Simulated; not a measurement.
Run report: C$_{5}$H$_{14}$Si, geometry relaxation

The run: geometry relaxation of C$_{5}$H$_{14}$Si. Method and program: RKS PBE-D4/def2-SVP.

The geometry: GFN2-xTB start. Figures and captions count atoms from 1; the log counts them from 0 in places.

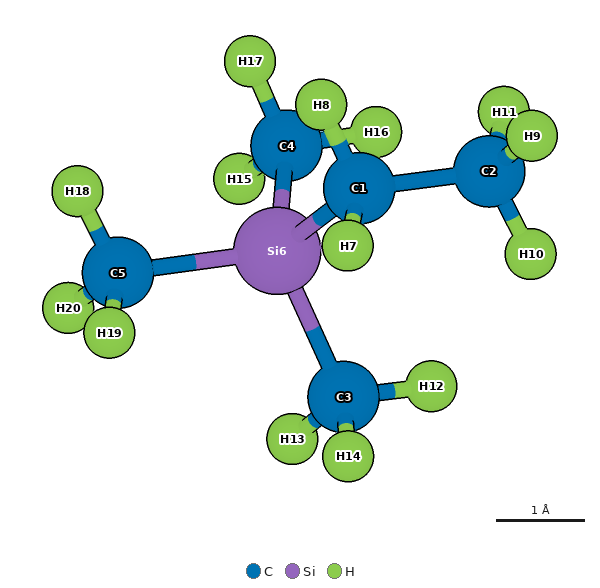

*The input geometry (ball-and-stick view, seen at a tilt; atoms are numbered from 1 in the order of the input).*

Input:
```yaml
crystal:
  periodic: [false, false, false]
  atoms:
    - {symbol: C, position_ang: [-0.126990, -0.234360, 1.507880]}
    - {symbol: C, position_ang: [0.641190, 0.934290, 2.115260]}
    - {symbol: C, position_ang: [1.630590, -0.248760, -1.085670]}
    - {symbol: C, position_ang: [-1.049270, 1.335770, -1.043750]}
    - {symbol: C, position_ang: [-1.083680, -1.780290, -1.012070]}
    - {symbol: Si, position_ang: [-0.154460, -0.226790, -0.408890]}
    - {symbol: H, position_ang: [0.314960, -1.166900, 1.863020]}
    - {symbol: H, position_ang: [-1.149590, -0.217710, 1.888700]}
    - {symbol: H, position_ang: [0.627850, 0.885760, 3.203120]}
    - {symbol: H, position_ang: [1.678470, 0.922550, 1.788970]}
    - {symbol: H, position_ang: [0.200800, 1.881380, 1.813160]}
    - {symbol: H, position_ang: [2.153800, 0.673790, -0.852180]}
    - {symbol: H, position_ang: [1.640590, -0.364220, -2.165430]}
    - {symbol: H, position_ang: [2.205740, -1.068010, -0.663260]}
    - {symbol: H, position_ang: [-1.092660, 1.350340, -2.128890]}
    - {symbol: H, position_ang: [-0.540420, 2.241220, -0.727800]}
    - {symbol: H, position_ang: [-2.069270, 1.387120, -0.675910]}
    - {symbol: H, position_ang: [-2.105070, -1.800410, -0.644990]}
    - {symbol: H, position_ang: [-0.597160, -2.690380, -0.675130]}
    - {symbol: H, position_ang: [-1.125420, -1.814410, -2.096140]}
basis:
  gaussian: {orbitals: def2-SVP}
hamiltonian: {xc: pbe, dispersion: d4}
scf: {lower_state_search: "off"}
output: {orbitals: {seedname: orbitals}}
relax: {f_tol: 0.02, max_steps: 100}
```

Launched with:
```bash
dft run in.yaml --threads 4 --pin off --events-out ev --progress --plain --max-ram 4787MiB
```

Log:
```
Functional definition: PBE
  name "PBE"
  cite "Perdew, Burke & Ernzerhof, Phys. Rev. Lett. 77, 3865 (1996) doi:10.1103/PhysRevLett.77.3865"
  parent pbe
  parameter kappa = 0.804
  parameter beta = 0.06672455060314922
  exchange = pbe_x(kappa = kappa, mu = beta*pi^2/3)
  correlation = pbe_c(beta = beta)
these checks for a lower state are left out or cut short: stability, starts, cluster_reference, orbital_swaps, neighbouring_geometries, increment
1798 factors; their error is unknown
mean field evaluation 1: about -13248.6556 eV, gradient 1.0e2 eV
mean field evaluation 2: about -13220.6919 eV, gradient 1.4e2 eV
mean field evaluation 4: about -13273.7185 eV, gradient 7.4e0 eV
mean field evaluation 8: about -13273.8610 eV, gradient 8.1e-2 eV
mean field evaluation 16: about -13273.7759 eV, gradient 1.5e-4 eV
mean field -13273.77585702 eV, -487.8022654571 hartree, gradient 5.4e-6 eV, S^2 0.000000; 0 other end points of the search recorded, 0 dependent functions left out
the calculation of the forces begins
reference -13273.77589801 eV, -487.8022669636 hartree; 29, 29 occupied and 129, 129 virtual orbitals, 1798 factors
relax step   1: F+E_penalty+E_count = -13274.22191841 eV  Δ(F+E_penalty+E_count) = +0.000e0 eV  max|allowed force component| = 8.826e-1 eV/Å  Δτ_max = 0.0000 Å  (18 SCF iters, accepted)
these checks for a lower state are left out or cut short: stability, starts, cluster_reference, orbital_swaps, neighbouring_geometries, increment
1798 factors; their error is unknown
mean field -13273.91080469 eV, -487.8072246925 hartree, gradient 1.0e-6 eV, S^2 0.000000; 0 other end points of the search recorded, 0 dependent functions left out
the calculation of the forces begins
reference -13273.91084551 eV, -487.8072261926 hartree; 29, 29 occupied and 129, 129 virtual orbitals, 1798 factors
relax step   2: F+E_penalty+E_count = -13274.35762566 eV  Δ(F+E_penalty+E_count) = -1.357e-1 eV  max|allowed force component| = 3.017e-1 eV/Å  Δτ_max = 0.0459 Å  (20 SCF iters, accepted)
these checks for a lower state are left out or cut short: stability, starts, cluster_reference, orbital_swaps, neighbouring_geometries, increment
1798 factors; their error is unknown
mean field evaluation 32: about -13273.9218 eV, gradient 2.9e-1 eV
mean field -13273.92203895 eV, -487.8076375439 hartree, gradient 1.1e-6 eV, S^2 0.000000; 0 other end points of the search recorded, 0 dependent functions left out
the calculation of the forces begins
reference -13273.92207966 eV, -487.8076390398 hartree; 29, 29 occupied and 129, 129 virtual orbitals, 1798 factors
relax step   3: F+E_penalty+E_count = -13274.36922330 eV  Δ(F+E_penalty+E_count) = -1.160e-2 eV  max|allowed force component| = 6.423e-2 eV/Å  Δτ_max = 0.0446 Å  (20 SCF iters, accepted)
these checks for a lower state are left out or cut short: stability, starts, cluster_reference, orbital_swaps, neighbouring_geometries, increment
1798 factors; their error is unknown
mean field -13273.92282961 eV, -487.8076666002 hartree, gradient 1.1e-6 eV, S^2 0.000000; 0 other end points of the search recorded, 0 dependent functions left out
the calculation of the forces begins
reference -13273.92287032 eV, -487.8076680963 hartree; 29, 29 occupied and 129, 129 virtual orbitals, 1798 factors
relax step   4: F+E_penalty+E_count = -13274.36982846 eV  Δ(F+E_penalty+E_count) = -6.052e-4 eV  max|allowed force component| = 1.438e-2 eV/Å  Δτ_max = 0.0111 Å  (20 SCF iters, accepted)
```

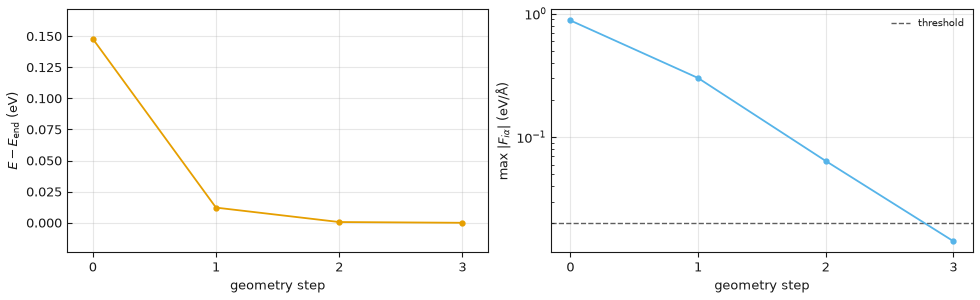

*Progress of the relaxation, step by step (the first geometry is step 0 here and step 1 in the log).*

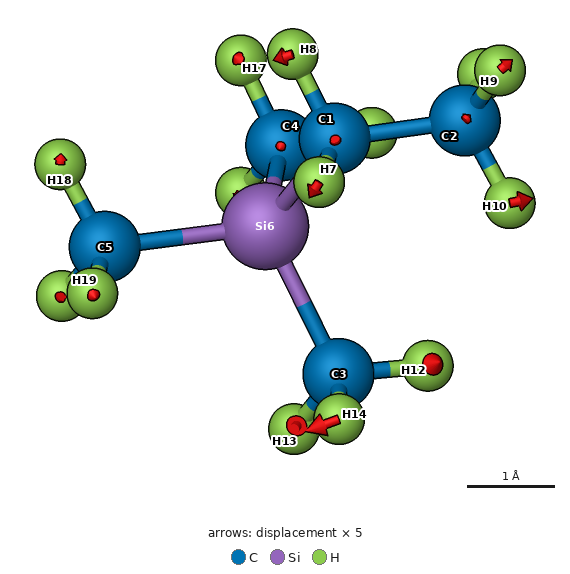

*The starting structure with the displacements as red arrows, magnified 5 times (ball-and-stick view, seen at a tilt). The two geometries are laid on each other by the best rigid fit.*

Over 3 geometry steps the energy falls by 0.148 eV. Largest force component: 0.88 eV/Å at the start, 0.014 eV/Å at the end. The atom that moves furthest after the best rigid fit is H14 (0.087 Å). Largest moves by element: H 0.087 Å, C 0.021 Å, Si 0.008 Å. Distances before and after: C1–H7 1.091 → 1.113 Å, C3–Si6 1.909 → 1.897 Å, C1–Si6 1.917 → 1.905 Å, C1–C2 1.525 → 1.536 Å. (Atoms are counted from 1 in the order of the input.)

```
Total energy: -13274.36986917 eV, -487.8240950009 hartree
Atom 0 at    -0.117659    -0.225257     1.491461 Å, force     0.008735     0.010935     0.013771 eV/Å
Atom 1 at     0.638463     0.952839     2.123850 Å, force    -0.009547    -0.011460    -0.014382 eV/Å
Atom 2 at     1.618669    -0.258402    -1.085025 Å, force    -0.004885    -0.003787    -0.000809 eV/Å
Atom 3 at    -1.042604     1.320803    -1.040951 Å, force     0.002134    -0.007218     0.000283 eV/Å
Atom 4 at    -1.081268    -1.777120    -1.008475 Å, force     0.003211     0.007156     0.007581 eV/Å
Atom 5 at    -0.155247    -0.233780    -0.413328 Å, force     0.009429     0.012362    -0.001235 eV/Å
Atom 6 at     0.325903    -1.190657     1.824599 Å, force    -0.003789     0.004043     0.000214 eV/Å
Atom 7 at    -1.171394    -0.244807     1.850631 Å, force     0.005553    -0.003586    -0.000573 eV/Å
Atom 8 at     0.628199     0.912980     3.233607 Å, force    -0.002660    -0.003306    -0.010819 eV/Å
Atom 9 at     1.703133     0.971844     1.809247 Å, force    -0.008032     0.002242     0.003785 eV/Å
Atom 10 at     0.197339     1.928613     1.830008 Å, force     0.004038    -0.006469     0.003212 eV/Å
Atom 11 at     2.178115     0.652729    -0.787045 Å, force    -0.004021    -0.012349    -0.003255 eV/Å
Atom 12 at     1.624093    -0.307407    -2.193998 Å, force     0.004634     0.002017     0.009905 eV/Å
Atom 13 at     2.178288    -1.138891    -0.705312 Å, force    -0.002756     0.008916    -0.007625 eV/Å
Atom 14 at    -1.085012     1.335546    -2.150037 Å, force    -0.002270     0.003588     0.007549 eV/Å
Atom 15 at    -0.522610     2.244943    -0.713280 Å, force    -0.006297    -0.006873    -0.003840 eV/Å
Atom 16 at    -2.085141     1.366206    -0.662333 Å, force     0.006531     0.003967    -0.004781 eV/Å
Atom 17 at    -2.122802    -1.792674    -0.624903 Å, force     0.006947    -0.002797    -0.004726 eV/Å
Atom 18 at    -0.579403    -2.704528    -0.661807 Å, force    -0.005913     0.005021    -0.004082 eV/Å
Atom 19 at    -1.129064    -1.813001    -2.116909 Å, force    -0.001043    -0.002402     0.009828 eV/Å
Dipole moment:    -0.006046    -0.009700    -0.003665 e Å
Checks for a lower state left out: stability, starts, cluster_reference, orbital_swaps, neighbouring_geometries, increment
```

Trajectory as extended XYZ (Å, eV, eV/Å), 4 frames, from step=1 to step=4:
```
20
Properties=species:S:1:pos:R:3:forces:R:3 step=1 energy=-13274.22192
C    -0.1270   -0.2344    1.5079    0.2913   0.4710  -0.6110
C     0.6412    0.9343    2.1153   -0.2913  -0.4541  -0.2176
C     1.6306   -0.2488   -1.0857   -0.8826   0.0245   0.3867
C    -1.0493    1.3358   -1.0437    0.4766  -0.7830   0.3378
C    -1.0837   -1.7803   -1.0121    0.4809   0.8007   0.2709
Si   -0.1545   -0.2268   -0.4089   -0.1121  -0.1677  -0.0093
H     0.3150   -1.1669    1.8630    0.2056  -0.6933   0.0916
H    -1.1496   -0.2177    1.8887   -0.7148  -0.1024   0.1096
H     0.6279    0.8858    3.2031    0.0571   0.0760   0.7030
H     1.6785    0.9225    1.7890    0.7381   0.1092  -0.1573
H     0.2008    1.8814    1.8132   -0.2070   0.7305  -0.1408
H     2.1538    0.6738   -0.8522    0.3629   0.6938   0.1934
H     1.6406   -0.3642   -2.1654   -0.0503  -0.0786  -0.8015
H     2.2057   -1.0680   -0.6633    0.3768  -0.6190   0.3294
H    -1.0927    1.3503   -2.1289    0.0001  -0.0392  -0.8051
H    -0.5404    2.2412   -0.7278    0.4111   0.6634   0.2579
H    -2.0693    1.3871   -0.6759   -0.7683  -0.0099   0.3100
H    -2.1051   -1.8004   -0.6450   -0.7661   0.0358   0.3078
H    -0.5972   -2.6904   -0.6751    0.4098  -0.6577   0.2831
H    -1.1254   -1.8144   -2.0961   -0.0176   0.0000  -0.8387
20
Properties=species:S:1:pos:R:3:forces:R:3 step=2 energy=-13274.35763
C    -0.1199   -0.2241    1.4971    0.0908   0.1539  -0.2064
C     0.6480    0.9522    2.1196   -0.1490  -0.2358  -0.1099
C     1.6204   -0.2547   -1.0771   -0.3017  -0.0098   0.0945
C    -1.0470    1.3236   -1.0357    0.1507  -0.2797   0.0816
C    -1.0859   -1.7838   -1.0226    0.1656   0.2733   0.1438
Si   -0.1612   -0.2393   -0.4118    0.0393   0.0668  -0.0003
H     0.3184   -1.1841    1.8305    0.0594  -0.1788   0.0690
H    -1.1667   -0.2293    1.8567   -0.1817  -0.0256   0.0714
H     0.6371    0.9085    3.2225    0.0152   0.0220   0.2037
H     1.7045    0.9582    1.8015    0.2005   0.0223  -0.0494
H     0.2114    1.9217    1.8250   -0.0663   0.1982  -0.0461
H     2.1550    0.6739   -0.8142    0.0963   0.1592   0.0495
H     1.6247   -0.3461   -2.1766    0.0226  -0.0130  -0.2070
H     2.1906   -1.1043   -0.6637    0.1083  -0.1558   0.0636
H    -1.0856    1.3360   -2.1380   -0.0186   0.0184  -0.2142
H    -0.5260    2.2388   -0.7076    0.0969   0.1703   0.0635
H    -2.0829    1.3683   -0.6596   -0.2069   0.0156   0.0693
H    -2.1218   -1.7981   -0.6441   -0.2064  -0.0133   0.0692
H    -0.5860   -2.7043   -0.6773    0.0902  -0.1880   0.0624
H    -1.1272   -1.8133   -2.1245   -0.0053  -0.0002  -0.2083
20
Properties=species:S:1:pos:R:3:forces:R:3 step=3 energy=-13274.36922
C    -0.1215   -0.2291    1.4941    0.0409   0.0642  -0.0263
C     0.6400    0.9501    2.1199   -0.0309  -0.0468   0.0133
C     1.6204   -0.2575   -1.0844   -0.0300   0.0050   0.0191
C    -1.0450    1.3223   -1.0416    0.0299  -0.0364   0.0196
C    -1.0801   -1.7754   -1.0070    0.0197   0.0333   0.0097
Si   -0.1546   -0.2312   -0.4116   -0.0241  -0.0424  -0.0152
H     0.3205   -1.1951    1.8273   -0.0030   0.0079  -0.0020
H    -1.1752   -0.2446    1.8535    0.0105  -0.0012  -0.0036
H     0.6312    0.9118    3.2295    0.0063   0.0109  -0.0010
H     1.7038    0.9651    1.8027   -0.0046   0.0007   0.0037
H     0.2003    1.9258    1.8243    0.0008  -0.0019   0.0027
H     2.1739    0.6592   -0.7917    0.0085  -0.0229  -0.0134
H     1.6255   -0.3153   -2.1934    0.0057   0.0061   0.0273
H     2.1820   -1.1335   -0.6963   -0.0073   0.0235  -0.0144
H    -1.0856    1.3367   -2.1507   -0.0002   0.0048   0.0103
H    -0.5242    2.2447   -0.7116   -0.0125   0.0127  -0.0083
H    -2.0876    1.3657   -0.6634    0.0058   0.0073  -0.0036
H    -2.1217   -1.7904   -0.6238    0.0044  -0.0073  -0.0081
H    -0.5771   -2.7021   -0.6604   -0.0089   0.0007  -0.0076
H    -1.1252   -1.8073   -2.1153   -0.0109  -0.0184  -0.0021
20
Properties=species:S:1:pos:R:3:forces:R:3 step=4 energy=-13274.36983
C    -0.1177   -0.2253    1.4915    0.0087   0.0109   0.0138
C     0.6385    0.9528    2.1239   -0.0095  -0.0115  -0.0144
C     1.6187   -0.2584   -1.0850   -0.0049  -0.0038  -0.0008
C    -1.0426    1.3208   -1.0410    0.0021  -0.0072   0.0003
C    -1.0813   -1.7771   -1.0085    0.0032   0.0072   0.0076
Si   -0.1552   -0.2338   -0.4133    0.0094   0.0124  -0.0012
H     0.3259   -1.1907    1.8246   -0.0038   0.0040   0.0002
H    -1.1714   -0.2448    1.8506    0.0056  -0.0036  -0.0006
H     0.6282    0.9130    3.2336   -0.0027  -0.0033  -0.0108
H     1.7031    0.9718    1.8092   -0.0080   0.0022   0.0038
H     0.1973    1.9286    1.8300    0.0040  -0.0065   0.0032
H     2.1781    0.6527   -0.7870   -0.0040  -0.0123  -0.0033
H     1.6241   -0.3074   -2.1940    0.0046   0.0020   0.0099
H     2.1783   -1.1389   -0.7053   -0.0028   0.0089  -0.0076
H    -1.0850    1.3355   -2.1500   -0.0023   0.0036   0.0075
H    -0.5226    2.2449   -0.7133   -0.0063  -0.0069  -0.0038
H    -2.0851    1.3662   -0.6623    0.0065   0.0040  -0.0048
H    -2.1228   -1.7927   -0.6249    0.0069  -0.0028  -0.0047
H    -0.5794   -2.7045   -0.6618   -0.0059   0.0050  -0.0041
H    -1.1291   -1.8130   -2.1169   -0.0010  -0.0024   0.0098
```

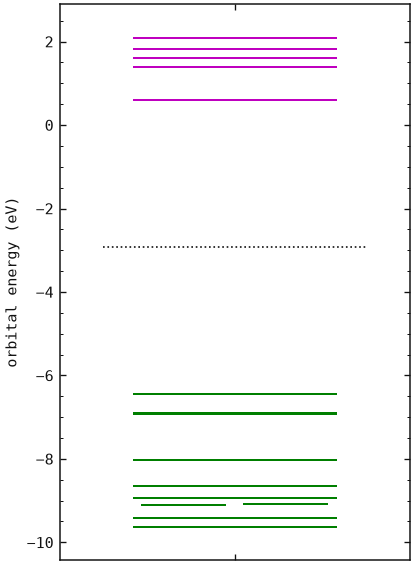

*Orbital energies near the frontier; the dotted line parts filled from empty levels, and levels within 0.02 eV of each other stand side by side.*

Highest filled −6.46 eV, lowest empty 0.60 eV, 7.06 eV apart.

Summary:

| quantity | value |
| --- | --- |
| outcome | converged |
| total energy | −13274.3699 eV |
| mean-field energy | −13273.9229 eV |
| dispersion energy | −0.4470 eV |
| HOMO | −6.46 eV |
| LUMO | 0.60 eV |
| largest force (length of the vector) at the end | 0.021 eV/Å |
| dipole moment | 0.06 D |
| hardware | 4 threads of Arm Neoverse V1, 23 GiB of memory available, shared host |
| wall time | 6.5 s (CPU time 23 s) |
| peak memory | 0.22 GiB |
